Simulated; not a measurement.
# Screening in NaNbO3 (R-3), part 2 of 2

Aim: the electronic dielectric constant of NaNbO3 (R-3) by perturbation theory, a sum over states and the RPA step of G0W0.

Linear response on LDA, plane waves, PAW. Known limits of the many-body steps: not at the basis limit; no spin-orbit coupling.

So far. Step 2 (Response to a homogeneous field): One over ε∞ averages 0.26, near the quarter of exact exchange in PBE0. Step 3 (Independent-particle spectrum): The sum gives ε∞ = 5.03 and 3.99 without local fields.

## 3. Independent-particle spectrum (continued)

Level of this step: independent-particle optics on LDA, plane waves, PAW.

Independent particles, no local fields, Gaussian width 0.2 eV. The ε₁ by photon energy:

| photon energy (eV) | xx=yy | zz |
| --- | --- | --- |
| 0 | 4.98 | 3.94 |
| 1 | 5.08 | 3.99 |
| 2 | 5.41 | 4.16 |
| 3 | 6.22 | 4.54 |
| 4 | 9.20 | 5.58 |
| 5 | 5.14 | 7.27 |
| 6 | 1.23 | 3.20 |
| 7 | 2.13 | 4.54 |
| 8 | 2.56 | 3.77 |
| 9 | -0.889 | 2.47 |
| 10 | -0.400 | -0.466 |
| 11 | -0.372 | -0.558 |
| 12 | -0.0776 | -0.209 |
| 13 | 0.0280 | 0.500 |
| 14 | 0.449 | 0.763 |
| 15 | 0.573 | 0.777 |
| 16 | 0.556 | 0.691 |
| 17 | 0.402 | 0.492 |
| 18 | 0.595 | 0.701 |
| 19 | 0.863 | 1.03 |
| 20 | 0.824 | 0.695 |
| 21 | 0.347 | 0.678 |
| 22 | 0.580 | 0.852 |
| 23 | 0.573 | 0.536 |
| 24 | 0.604 | 0.538 |
| 25 | 0.559 | 0.552 |

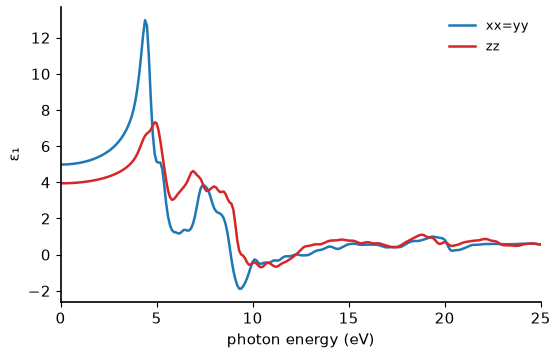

ε₁ against photon energy.

## 4. RPA screening from the G0W0 run

G0W0 replaces the xc potential by the self-energy, built once from these orbitals. Only a window of levels is corrected, while the sums run over the empty bands that the input names.

This step: G0W0 on LDA, plane waves, PAW.

The input, input.yaml:

```yaml
crystal:
  lattice:
    - [2.6675, 1.5400818431, 5.2036666667]
    - [-2.6675, 1.5400818431, 5.2036666667]
    - [0.0, -3.0801636861, 5.2036666667]
  atoms:
    - { symbol: Na, position: [0.3582440726, 0.3582440726, 0.3582440726] }
    - { symbol: Na, position: [0.6417559274, 0.6417559274, 0.6417559274] }
    - { symbol: Nb, position: [0.149572231, 0.149572231, 0.149572231] }
    - { symbol: Nb, position: [0.850427769, 0.850427769, 0.850427769] }
    - { symbol: O, position: [0.5598637174, 0.9713129731, 0.1832226027] }
    - { symbol: O, position: [0.1832226027, 0.5598637174, 0.9713129731] }
    - { symbol: O, position: [0.9713129731, 0.1832226027, 0.5598637174] }
    - { symbol: O, position: [0.4401362826, 0.0286870269, 0.8167773973] }
    - { symbol: O, position: [0.8167773973, 0.4401362826, 0.0286870269] }
    - { symbol: O, position: [0.0286870269, 0.8167773973, 0.4401362826] }
kpoints:
  mp_grid: { grid: [4, 4, 4] }
hamiltonian:
  xc: lda
scf:
  occupations: { method: fixed }
gw:
  n_empty_bands: 703
  ecut_chi: 180.0
  qp_bands: [v3, c3]
  qp_kpoints: band_edges
  screening: { model: contour_deformation }
```

On the command line:

```sh
> dft run input.yaml --threads 3 --pin off --max-ram 92160MiB --backend cuda --events-out ev --progress --plain --runs-dir out --devices 1 --max-vram 13GiB
```

Numbers of over 12 decimals in the logs are rounded to 6 here.

Log:

```text
GPUs: using 1 of 1 available (devices: 1).
[...]
GPU FFT provider: cuFFT
GPU libraries: cuBLAS 13.8.2, cuFFT 12.4.0, cuSOLVER 12.3.4
Crystal: 10 atoms, lattice volume = 128.265 Å³
Basis set: ecut = 420 eV, 2489 PW (Γ)
Bands: 50, of which v1, the nominal top of the filled ones, is band 40 counted from 1 (39 counted from 0)
Symmetry: 6 space group operations
[...]
k-points: 14 of 64
[...]
1    39      5.3976   -25.7219     4.2052   -20.8107  0.7378     4.6834     4.6916  root
[...]
13    40      5.4153   -25.9956     4.2109   -21.0775  0.7399     4.7001     4.7081  root
    13    41      9.9622   -13.2855    -5.3899   -20.0063  0.7737    11.3203    11.2931  root
    13    42     10.4435   -13.8498    -5.2508   -20.4197  0.7630    11.7920    11.7626  root
    13    43     10.5495   -14.6979    -5.1305   -21.1953  0.7606    11.9468    11.9165  root
[key lines of the parts left out:]
SCF converged after 7 iterations
Free energy (F): -15160.417861 eV
Fermi energy:    5.516099 eV
```

Wall time 54 s (1 × NVIDIA H100 80GB HBM3 (shared by 6 runs) with 3 threads of AMD EPYC 7R13 (Zen 3), shared host); peak memory 2.5 GiB.

Numbers from this step:

* bands summed: 743
* RPA ε∞ on this mesh (eigenvalues): 2.832, 4.402, 4.402
* plane waves in the screening matrix: 713
* G0W0 gap on the mesh: 6.145 eV
* k of the valence top: 0, -0.5, -0.5
* k of the conduction bottom: 0, -0.5, -0.5
* starting gap on the mesh: 4.129 eV
* least direct G0W0 gap on the computed points: 6.145 eV

The gap on the mesh goes from 4.13 eV to 6.15 eV, a correction of +2.02 eV. Between the two edge states, bare exchange in place of the xc potential would open the gap by 11.25 eV, and correlation takes back 9.24 eV.

Mean over the mesh in bins of 0.25 1/Å. The static inverse dielectric function, diagonal by length of q+G:

| length of q+G (Å⁻¹) | static inverse dielectric function, diagonal |
| --- | --- |
| 0.34 | 0.287 |
| 0.77 | 0.356 |
| 1.00 | 0.413 |
| 1.52 | 0.555 |
| 1.77 | 0.613 |
| 2.25 | 0.710 |
| 2.50 | 0.749 |
| 3.00 | 0.813 |
| 3.25 | 0.836 |
| 3.75 | 0.873 |
| 4.00 | 0.888 |
| 4.50 | 0.913 |
| 4.75 | 0.923 |
| 5.25 | 0.941 |
| 5.50 | 0.949 |
| 6.00 | 0.962 |
| 6.25 | 0.967 |
| 6.76 | 0.977 |

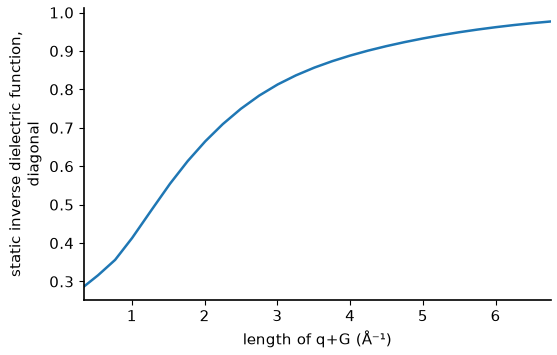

Static inverse dielectric function, diagonal, plotted against length of q+G.

## 5. The values together

Times are wall times on 1 × NVIDIA H100 80GB HBM3 (shared by 6 runs) with 3 threads of AMD EPYC 7R13 (Zen 3), shared host, good to a factor of about two.

| method | mesh | ε∞, low | middle | high | mean | time |
| --- | --- | --- | --- | --- | --- | --- |
| perturbation theory (local fields and xc kernel) | 6×6×6 | 2.94 | 4.54 | 4.54 | 4.01 | 44 s |
| sum over states (no local fields) | 6×6×6 | 3.99 | 5.03 | 5.03 | 4.68 | 57 s |
| RPA with local fields, on the GW mesh | 4×4×4 | 2.83 | 4.40 | 4.40 | 3.88 | 54 s |

## 6. Outcome

| Property | Result |
| --- | --- |
| perturbation theory (local fields and xc kernel) | 2.94, 4.54, 4.54 |
| sum over states (no local fields) | 3.99, 5.03, 5.03 |
| RPA with local fields, on the GW mesh | 2.83, 4.40, 4.40 |

What this shows: Mean Born effective charge: Na1 1.23, Nb3 5.35, O5 -2.19 e. The most distinct maxima of the ε₂ (xx=yy) lie at 4.7 and 8.8 eV, the highest at 4.7 eV. The most distinct maxima of the loss function (xx=yy) lie at 14.6, 17.7 and 21.0 eV, the highest at 21 eV. The sum without local fields gives 4.68 in the mean against 4.01 by perturbation theory; local fields lower ε∞ and the xc kernel gives part of it back, though the sum also carries the error of its own mesh. The RPA values on the 4×4×4 mesh average 0.97 times those of perturbation theory (means 3.88 and 4.01, which can hide unlike anisotropies). Without the xc kernel RPA should lie a little lower, as the mean does. LDA usually puts the gap too low, which tends to raise ε∞. Ions are clamped, so the lattice part of the static constant is not in these numbers.

[Paths, hosts, dates, memory and timing lines, banners, echoed tables and standing remarks are left out of the program output.]

[Logs are printed without paths, hosts, clocks, repeated set-up lines and the standing remarks that a program may print on its own settings, such as how far it seeks lower states.]

[Runs of the session that timed out or met a known fault of the program may be left out.]

[Cells called generated may have been cut or substituted from an entry of the Crystallography Open Database or the Materials Project.]

[Hosts, paths, dates, database ids (printed as entryN), source tags and the programs' standing remarks are cut or masked in the printed files.]
